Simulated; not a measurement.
# Zirconium tetrachloride (ZrCl4): a spread of methods and bases

Aim: run zirconium tetrachloride (ZrCl4) under a spread of inputs, and see what each costs and gives.

The runs use an electronic-structure code, Gaussian basis; the settings change from run to run.

## Step 1: The geometry

An earlier PBE0-D4 in a triple-zeta def2 set relaxation fixed the geometry. Zr takes a core potential in def2 sets; no spin-orbit term is included.

SMILES `[Cl][Zr]([Cl])([Cl])[Cl]`, 5 atoms, charge 0, spin multiplicity 1.

Atoms are counted from 1 here; the program's logs count them from 0.

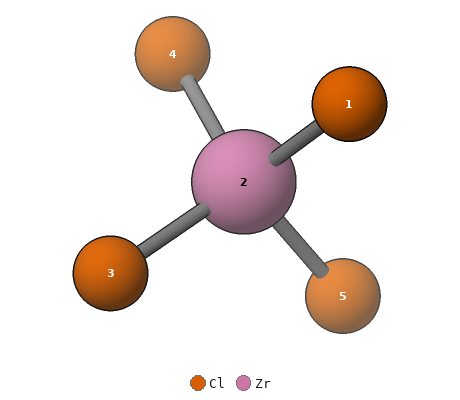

The geometry (chlorine orange, zirconium pink); atoms are numbered from 1 in the order of the file.

As a file:

```xyz
5
charge 0, multiplicity 1
Cl   -0.1100   -0.2308    2.3018
Zr    0.0000    0.0000    0.0000
Cl    1.5454   -1.4992   -0.8533
Cl   -2.0817   -0.4301   -0.9193
Cl    0.6463    2.1601   -0.5293
```

## Step 2: B97/def2-TZVPP

Set apart from the defaults: atoms shaken by 0.03 Å, a point charge of 0.50 e beside it, high accuracy.

in.yaml reads:

```yaml
crystal:
  periodic: [false, false, false]
  atoms:
    - {symbol: Cl, position_ang: [-0.113476, -0.214839, 2.230436]}
    - {symbol: Zr, position_ang: [0.020729, 0.027071, 0.060190]}
    - {symbol: Cl, position_ang: [1.602737, -1.497351, -0.839878]}
    - {symbol: Cl, position_ang: [-2.042071, -0.381016, -0.955988]}
    - {symbol: Cl, position_ang: [0.636517, 2.220929, -0.555662]}
basis:
  gaussian: {orbitals: def2-TZVPP, point_charges: [{charge: 0.50, position_ang: [6.309, -0.715, -0.526]}]}
hamiltonian: {xc: {name: B97}}
accuracy: high
output: {forces: true}
```

On the command line:

```
dft run in.yaml --threads 4 --pin off --events-out ev --progress --plain --max-ram 10444MiB
```

What it wrote, cut to the lines that bear on the results:

```text
Functional definition: B97
  name "B97"
  cite "Becke, J. Chem. Phys. 107, 8554 (1997) doi:10.1063/1.475007"
[...]
      + integral(e_c_pw_opposite_spin*poly(b97_u_opposite, cos0, cos1, cos2))
3461 factors; integrals over basis functions are off by at most 9.2e-8 eV
[...]
mean field -51374.87498995 eV, -1887.9918327396 hartree, gradient 7.9e-9 eV, S^2 0.000000; 0 other end points of the search recorded, 0 dependent functions left out
[...]
reference -51374.87499356 eV, -1887.9918328723 hartree; 40, 40 occupied and 184, 184 virtual orbitals, 3461 factors
Total energy: -51374.87499356 eV, -1887.9918328723 hartree
Atom 0 at    -0.113476    -0.214839     2.230436 Å, force    -0.165235    -0.291633     2.895005 eV/Å
Atom 1 at     0.020729     0.027071     0.060190 Å, force     0.218766     0.429068    -3.424529 eV/Å
Atom 2 at     1.602737    -1.497351    -0.839878 Å, force    -0.107764     0.183938     0.187995 eV/Å
Atom 3 at    -2.042071    -0.381016    -0.955988 Å, force     0.074098    -0.031592     0.145536 eV/Å
Atom 4 at     0.636517     2.220929    -0.555662 Å, force    -0.001000    -0.284309     0.205617 eV/Å
Dipole moment:    -0.200759     0.011653     0.276935 e Å
```

Wall time 30 s (4 threads of Intel Xeon Platinum 8488C, shared host); peak memory 1.7 GiB.

Largest force 3.458 eV/Å, dipole 1.64 D.

## Step 3: SPW92/def2-mTZVPP

This run has multiplicity 3, the search for lower states set to full.

in.yaml reads:

```yaml
crystal:
  periodic: [false, false, false]
  atoms:
    - {symbol: Cl, position_ang: [-0.109968, -0.230796, 2.301806]}
    - {symbol: Zr, position_ang: [0.000024, 0.000000, -0.000015]}
    - {symbol: Cl, position_ang: [1.545396, -1.499219, -0.853264]}
    - {symbol: Cl, position_ang: [-2.081746, -0.430081, -0.919256]}
    - {symbol: Cl, position_ang: [0.646284, 2.160106, -0.529271]}
basis:
  gaussian: {orbitals: def2-mTZVPP}
magnetization: {spin_polarized: true, initial_magnetization: 2}
hamiltonian: {xc: {name: SPW92}}
scf: {lower_state_search: full}
output: {forces: true}
```

Launched as before.

What it wrote, cut to the lines that bear on the results:

```text
Functional definition: SPW92
  name "SPW92"
  cite "Dirac, Proc. Camb. Phil. Soc. 26, 376 (1930) doi:10.1017/S0305004100016108"
  cite "Slater, Phys. Rev. 81, 385 (1951) doi:10.1103/PhysRev.81.385"
  cite "Perdew & Wang, Phys. Rev. B 45, 13244 (1992) doi:10.1103/PhysRevB.45.13244"
[...]
1369 factors; their error is unknown
[...]
mean field -51211.39378753 eV, -1881.9840093622 hartree, gradient 7.5e-7 eV, S^2 2.001137; 18 other end points of the search recorded, 0 dependent functions left out
[...]
reference -51211.39383867 eV, -1881.9840112417 hartree; 41, 39 occupied and 100, 102 virtual orbitals, 1369 factors
Total energy: -51211.39383867 eV, -1881.9840112417 hartree
Atom 0 at    -0.109968    -0.230796     2.301806 Å, force    -0.108269    -0.150855     1.403644 eV/Å
Atom 1 at     0.000024     0.000000    -0.000015 Å, force     0.000321    -0.000084    -0.000191 eV/Å
Atom 2 at     1.545396    -1.499219    -0.853264 Å, force     0.966635    -0.883700    -0.537054 eV/Å
Atom 3 at    -2.081746    -0.430081    -0.919256 Å, force    -1.287702    -0.270059    -0.523055 eV/Å
Atom 4 at     0.646284     2.160106    -0.529271 Å, force     0.429014     1.304698    -0.343343 eV/Å
Dipole moment:     0.000012     0.000003    -0.000008 e Å
```

Wall time 27 s (4 threads of Intel Xeon Platinum 8488C, shared host).

Largest force 1.416 eV/Å, dipole 0.00 D, ⟨S²⟩ 2.001.

## Step 4: MP2/def2-TZVPD

This run has atoms shaken by 0.03 Å, correlated electrons set to outside_noble_gas, the search for lower states set to full.

in.yaml reads:

```yaml
crystal:
  periodic: [false, false, false]
  atoms:
    - {symbol: Cl, position_ang: [-0.067278, -0.242357, 2.299108]}
    - {symbol: Zr, position_ang: [-0.044541, 0.021713, 0.011903]}
    - {symbol: Cl, position_ang: [1.606672, -1.523884, -0.872410]}
    - {symbol: Cl, position_ang: [-2.017169, -0.430413, -0.909486]}
    - {symbol: Cl, position_ang: [0.656447, 2.158609, -0.578985]}
basis:
  gaussian: {orbitals: def2-TZVPD}
hamiltonian: {xc: {name: HF}}
correlation: {method: mp2, electrons: outside_noble_gas}
scf: {lower_state_search: full}
```

Launched as before.

What it wrote, cut to the lines that bear on the results:

```text
Functional definition: HF
  name "HF"
  cite "Fock, Z. Phys. 61, 126 (1930) doi:10.1007/BF01340294"
  parent pbe
[...]
1442 factors; integrals over basis functions are off by at most 1.2e-3 eV
[...]
mean field -51291.15236917 eV, -1884.9150831754 hartree, gradient 1.9e-6 eV, S^2 0.000000; 3 other end points of the search recorded, 0 dependent functions left out
24 core orbitals not correlated: weight in the atoms' cores, before any rotation towards them, 0.988 or more for the frozen orbitals, at most 0.006 for the correlated occupied ones
reference -51291.15236917 eV, -1884.9150831754 hartree; 16, 16 occupied and 184, 184 virtual orbitals, 1442 factors
second order -23.21335453 eV of doubles, -0.00000000 eV of singles
Total energy: -51314.36572371 eV, -1885.7681582199 hartree
```

Run time: 7.5 s. Hardware: 4 threads of Intel Xeon Platinum 8488C, shared host; peak memory 0.63 GiB.

## Step 5: BLYP/def2-TZVP

This run has charge +1, multiplicity 2, atoms shaken by 0.15 Å.

in.yaml reads:

```yaml
crystal:
  periodic: [false, false, false]
  atoms:
    - {symbol: Cl, position_ang: [0.010887, -0.272981, 2.053729]}
    - {symbol: Zr, position_ang: [0.047908, 0.077775, 0.022847]}
    - {symbol: Cl, position_ang: [1.275744, -1.786980, -0.753283]}
    - {symbol: Cl, position_ang: [-2.512305, -0.438246, -1.043180]}
    - {symbol: Cl, position_ang: [0.665688, 1.800624, -0.602050]}
basis:
  gaussian: {orbitals: def2-TZVP}
total_charge: 1
magnetization: {spin_polarized: true, initial_magnetization: 1}
hamiltonian: {xc: {name: BLYP}}
output: {forces: true}
```

Launched as before.

What it wrote, cut to the lines that bear on the results:

```text
Functional definition: BLYP
  name "BLYP"
  cite "Becke, Phys. Rev. A 38, 3098 (1988) doi:10.1103/PhysRevA.38.3098"
  cite "Lee, Yang & Parr, Phys. Rev. B 37, 785 (1988) doi:10.1103/PhysRevB.37.785"
[...]
1345 factors; their error is unknown
[...]
mean field -51366.66117453 eV, -1887.6899805905 hartree, gradient 8.5e-6 eV, S^2 0.753813; 10 other end points of the search recorded, 0 dependent functions left out
[...]
reference -51366.66158804 eV, -1887.6899957869 hartree; 40, 39 occupied and 148, 149 virtual orbitals, 1345 factors
Total energy: -51366.66158804 eV, -1887.6899957869 hartree
Atom 0 at     0.010887    -0.272981     2.053729 Å, force    -0.006984    -0.692684     7.312414 eV/Å
Atom 1 at     0.047908     0.077775     0.022847 Å, force    -6.141284   -11.971517    -3.012206 eV/Å
Atom 2 at     1.275744    -1.786980    -0.753283 Å, force     0.369271    -0.335502    -0.404003 eV/Å
Atom 3 at    -2.512305    -0.438246    -1.043180 Å, force     0.979341     0.178442     0.368258 eV/Å
Atom 4 at     0.665688     1.800624    -0.602050 Å, force     4.799656    12.821261    -4.264462 eV/Å
Dipole moment:    -0.105030     0.255066    -0.037100 e Å
```

Run time: 19 s. Hardware: 4 threads of Intel Xeon Platinum 8488C, shared host; peak memory 0.6 GiB.

Largest force 14.339 eV/Å, ⟨S²⟩ 0.754.

## Step 6: HSE06/def2-TZVPP

Set apart from the defaults: D3(BJ) with three-body dispersion.

in.yaml reads:

```yaml
crystal:
  periodic: [false, false, false]
  atoms:
    - {symbol: Cl, position_ang: [-0.109968, -0.230796, 2.301806]}
    - {symbol: Zr, position_ang: [0.000024, 0.000000, -0.000015]}
    - {symbol: Cl, position_ang: [1.545396, -1.499219, -0.853264]}
    - {symbol: Cl, position_ang: [-2.081746, -0.430081, -0.919256]}
    - {symbol: Cl, position_ang: [0.646284, 2.160106, -0.529271]}
basis:
  gaussian: {orbitals: def2-TZVPP}
hamiltonian: {xc: {name: HSE06}, dispersion: d3bjatm}
output: {forces: true}
```

The command is unchanged.

What it wrote, cut to the lines that bear on the results:

```text
Functional definition: HSE06
  name "HSE06"
  cite "Heyd, Scuseria & Ernzerhof, J. Chem. Phys. 118, 8207 (2003) doi:10.1063/1.1564060"
  cite "Krukau, Vydrov, Izmaylov & Scuseria, J. Chem. Phys. 125, 224106 (2006) doi:10.1063/1.2404663"
  cite "Heyd & Scuseria, J. Chem. Phys. 120, 7274 (2004) doi:10.1063/1.1668634"
  cite "Ernzerhof & Perdew, J. Chem. Phys. 109, 3313 (1998) doi:10.1063/1.476928"
  cite "Perdew, Burke & Ernzerhof, Phys. Rev. Lett. 77, 3865 (1996) doi:10.1103/PhysRevLett.77.3865"
  parent pbe
[...]
  # The whole range is PBE's own exchange, as in plane waves. The composition of these papers is wPBEh.
[...]
1690 factors; their error is unknown
83 factors; integrals over basis functions are off by at most 3.9e-6 eV
[...]
mean field -51364.07467234 eV, -1887.5949283883 hartree, gradient 5.1e-5 eV, S^2 0.000000; 0 other end points of the search recorded, 0 dependent functions left out
[...]
reference -51364.07473063 eV, -1887.5949305304 hartree; 40, 40 occupied and 184, 184 virtual orbitals, 1690 factors
Total energy: -51364.28094029 eV, -1887.6025085954 hartree
Atom 0 at    -0.109968    -0.230796     2.301806 Å, force    -0.001348    -0.002929     0.029148 eV/Å
Atom 1 at     0.000024     0.000000    -0.000015 Å, force     0.000173    -0.000007    -0.000105 eV/Å
Atom 2 at     1.545396    -1.499219    -0.853264 Å, force     0.019353    -0.018734    -0.010688 eV/Å
Atom 3 at    -2.081746    -0.430081    -0.919256 Å, force    -0.026341    -0.005455    -0.011680 eV/Å
Atom 4 at     0.646284     2.160106    -0.529271 Å, force     0.008163     0.027125    -0.006675 eV/Å
Dipole moment:     0.000003    -0.000003    -0.000002 e Å
```

Wall time 6 s (4 threads of Intel Xeon Platinum 8488C, shared host); peak memory 0.86 GiB.

Largest force 0.029 eV/Å, dipole 0.00 D.

## Step 7: PBE/def2-mTZVP

in.yaml: that of step 6 with these lines changed.

```diff
@@ -9,4 +9,4 @@
 basis:
-  gaussian: {orbitals: def2-TZVPP}
-hamiltonian: {xc: {name: HSE06}, dispersion: d3bjatm}
+  gaussian: {orbitals: def2-mTZVP}
+hamiltonian: {xc: {name: PBE}}
 output: {forces: true}
```

Same command.

What it wrote, cut to the lines that bear on the results:

```text
Functional definition: PBE
  name "PBE"
  cite "Perdew, Burke & Ernzerhof, Phys. Rev. Lett. 77, 3865 (1996) doi:10.1103/PhysRevLett.77.3865"
  parent pbe
[...]
1237 factors; their error is unknown
[...]
mean field -51360.74180391 eV, -1887.4724477324 hartree, gradient 4.4e-5 eV, S^2 0.000000; 0 other end points of the search recorded, 0 dependent functions left out
[...]
reference -51360.74186376 eV, -1887.4724499320 hartree; 40, 40 occupied and 81, 81 virtual orbitals, 1237 factors
Total energy: -51360.74186376 eV, -1887.4724499320 hartree
Atom 0 at    -0.109968    -0.230796     2.301806 Å, force    -0.021684    -0.045598     0.454704 eV/Å
Atom 1 at     0.000024     0.000000    -0.000015 Å, force     0.000219    -0.000009    -0.000133 eV/Å
Atom 2 at     1.545396    -1.499219    -0.853264 Å, force     0.305043    -0.295892    -0.168426 eV/Å
Atom 3 at    -2.081746    -0.430081    -0.919256 Å, force    -0.411215    -0.084968    -0.181626 eV/Å
Atom 4 at     0.646284     2.160106    -0.529271 Å, force     0.127637     0.426467    -0.104519 eV/Å
Dipole moment:     0.000001    -0.000001    -0.000000 e Å
```

Run time: 1.6 s. Hardware: 4 threads of Intel Xeon Platinum 8488C, shared host.

Largest force 0.457 eV/Å, dipole 0.00 D.

## Step 8: RPA/def2-mTZVP

This run has charge +1, multiplicity 2.

in.yaml: that of step 7 with these lines changed.

```diff
@@ -10,3 +10,5 @@
   gaussian: {orbitals: def2-mTZVP}
-hamiltonian: {xc: {name: PBE}}
-output: {forces: true}
+total_charge: 1
+magnetization: {spin_polarized: true, initial_magnetization: 1}
+hamiltonian: {xc: {name: HF}}
+correlation: {method: rpa}
```

The command is unchanged.

What it wrote, cut to the lines that bear on the results:

```text
Functional definition: HF
  name "HF"
  cite "Fock, Z. Phys. 61, 126 (1930) doi:10.1007/BF01340294"
  parent pbe
[...]
1129 factors; integrals over basis functions are off by at most 2.1e-4 eV
[...]
mean field -51278.54235966 eV, -1884.4516738730 hartree, gradient 9.0e-10 eV, S^2 0.760103; 19 other end points of the search recorded, 0 dependent functions left out
20 core orbitals not correlated: weight in the atoms' cores, before any rotation towards them, 1.000 or more for the frozen orbitals, at most 0.000 for the correlated occupied ones
reference -51278.54235966 eV, -1884.4516738730 hartree; 20, 19 occupied and 81, 82 virtual orbitals, 1129 factors
Total energy: -51301.83872700 eV, -1885.3077995819 hartree
```

Wall time 46 s (4 threads of Intel Xeon Platinum 8488C, shared host).

⟨S²⟩ 0.760.

## Step 9: B2GP-PLYP/ANO-RCC-VTZP

in.yaml: that of step 8 with these lines changed.

```diff
@@ -9,6 +9,3 @@
 basis:
-  gaussian: {orbitals: def2-mTZVP}
-total_charge: 1
-magnetization: {spin_polarized: true, initial_magnetization: 1}
-hamiltonian: {xc: {name: HF}}
-correlation: {method: rpa}
+  gaussian: {orbitals: ANO-RCC-VTZP}
+hamiltonian: {xc: {name: B2GP-PLYP}}
```

Launched as before.

What it wrote, cut to the lines that bear on the results:

```text
Functional definition: B2GP-PLYP
  name "B2GP-PLYP"
  cite "Karton, Tarnopolsky, Lamère, Schatz & Martin, J. Phys. Chem. A 112, 12868 (2008) doi:10.1021/jp801805p"
  cite "Becke, Phys. Rev. A 38, 3098 (1988) doi:10.1103/PhysRevA.38.3098"
  cite "Lee, Yang & Parr, Phys. Rev. B 37, 785 (1988) doi:10.1103/PhysRevB.37.785"
[...]
1390 factors; integrals over basis functions are off by at most 8.6e-4 eV
[...]
mean field -148123.88500808 eV, -5443.4523720716 hartree, gradient 2.6e-6 eV, S^2 0.000000; 0 other end points of the search recorded, 0 dependent functions left out
34 core orbitals not correlated: weight in the atoms' cores, before any rotation towards them, 1.000 or more for the frozen orbitals, at most 0.000 for the correlated occupied ones
reference -148123.88515127 eV, -5443.4523773339 hartree; 20, 20 occupied and 150, 150 virtual orbitals, 1390 factors
second order -35.86747312 eV of doubles, -0.00000000 eV of singles
Total energy: -148136.79744160 eV, -5443.9268952510 hartree
Relativity: scalar
```

It took 17 s on 4 threads of Intel Xeon Platinum 8488C, shared host; peak memory 0.74 GiB.

## Step 10: r2SCANh/def2-TZVPD

in.yaml: that of step 9 with these lines changed.

```diff
@@ -9,3 +9,4 @@
 basis:
-  gaussian: {orbitals: ANO-RCC-VTZP}
-hamiltonian: {xc: {name: B2GP-PLYP}}
+  gaussian: {orbitals: def2-TZVPD}
+hamiltonian: {xc: {name: r2SCANh}}
+output: {forces: true}
```

Same command.

What it wrote, cut to the lines that bear on the results:

```text
Functional definition: r2SCANh
  name "r2SCANh"
  cite "Bursch, Neugebauer, Ehlert & Grimme, J. Chem. Phys. 156, 134105 (2022) doi:10.1063/5.0086040"
  cite "Furness, Kaplan, Ning, Perdew & Sun, J. Phys. Chem. Lett. 11, 8208 (2020) doi:10.1021/acs.jpclett.0c02405"
  cite "Furness, Kaplan, Ning, Perdew & Sun, J. Phys. Chem. Lett. 11, 9248 (2020) doi:10.1021/acs.jpclett.0c03077"
  parent r2scan
[...]
1441 factors; their error is unknown
[...]
mean field -51378.62747658 eV, -1888.1297340799 hartree, gradient 4.9e-6 eV, S^2 0.000000; 0 other end points of the search recorded, 0 dependent functions left out
[...]
reference -51378.62750690 eV, -1888.1297351940 hartree; 40, 40 occupied and 184, 184 virtual orbitals, 1441 factors
Total energy: -51378.62750690 eV, -1888.1297351940 hartree
Atom 0 at    -0.109968    -0.230796     2.301806 Å, force    -0.004575    -0.009704     0.096715 eV/Å
Atom 1 at     0.000024     0.000000    -0.000015 Å, force     0.000182    -0.000007    -0.000111 eV/Å
Atom 2 at     1.545396    -1.499219    -0.853264 Å, force     0.064708    -0.062733    -0.035730 eV/Å
Atom 3 at    -2.081746    -0.430081    -0.919256 Å, force    -0.087448    -0.018080    -0.038664 eV/Å
Atom 4 at     0.646284     2.160106    -0.529271 Å, force     0.027132     0.090524    -0.022210 eV/Å
Dipole moment:     0.000001    -0.000001    -0.000001 e Å
```

Wall time 7.5 s (4 threads of Intel Xeon Platinum 8488C, shared host); peak memory 0.87 GiB.

Largest force 0.097 eV/Å, dipole 0.00 D.

## Step 11: All runs side by side

| level | charge | multiplicity | geometry | functions | energy (eV) | time |
| --- | --- | --- | --- | --- | --- | --- |
| B97/def2-TZVPP | 0 | 1 | shaken, point charge | 224 | -51374.875 | 30 s |
| SPW92/def2-mTZVPP | 0 | 3 | relaxed | 141 | -51211.394 | 27 s |
| MP2/def2-TZVPD | 0 | 1 | shaken | 224 | -51314.366 | 7.5 s |
| BLYP/def2-TZVP | 1 | 2 | shaken | 188 | -51366.662 | 19 s |
| HSE06/def2-TZVPP | 0 | 1 | relaxed | 224 | -51364.281 | 6 s |
| PBE/def2-mTZVP | 0 | 1 | relaxed | 121 | -51360.742 | 1.6 s |
| RPA/def2-mTZVP | 1 | 2 | relaxed | 121 | -51301.839 | 46 s |
| B2GP-PLYP/ANO-RCC-VTZP | 0 | 1 | relaxed | 204 | -148136.797 | 17 s |
| r2SCANh/def2-TZVPD | 0 | 1 | relaxed | 224 | -51378.628 | 7.5 s |

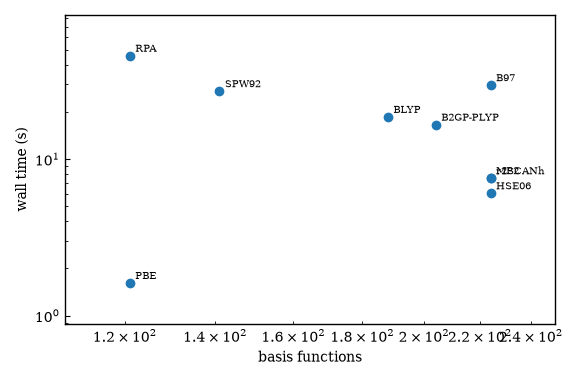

Wall time against the number of basis functions (shared host).

## Step 12: Outcome

| quantity | value |
| --- | --- |
| runs | 9 |
| quickest | PBE/def2-mTZVP, 1.6 s |
| slowest | RPA/def2-mTZVP, 46 s |
| spread of total energies, same state and geometry | 96776.1 eV |
| dipole, same state and geometry | 0.00 to 0.00 D |

In words: RPA/def2-mTZVP took 28 times as long as PBE/def2-mTZVP. The jobs differ in tasks and options as well as level. The totals spread over 96776 eV; they can't be compared across methods or bases. Some of these runs are scalar-relativistic and others not, which shifts the totals of all-electron atoms past neon by several eV an atom and more; core potentials, where a basis has them, take the core out of the total altogether. At the PBE0-D4/def2-TZVP geometry and in the same state, the sound runs without point charges leave forces up to 0.46 eV/Å (PBE/def2-mTZVP).
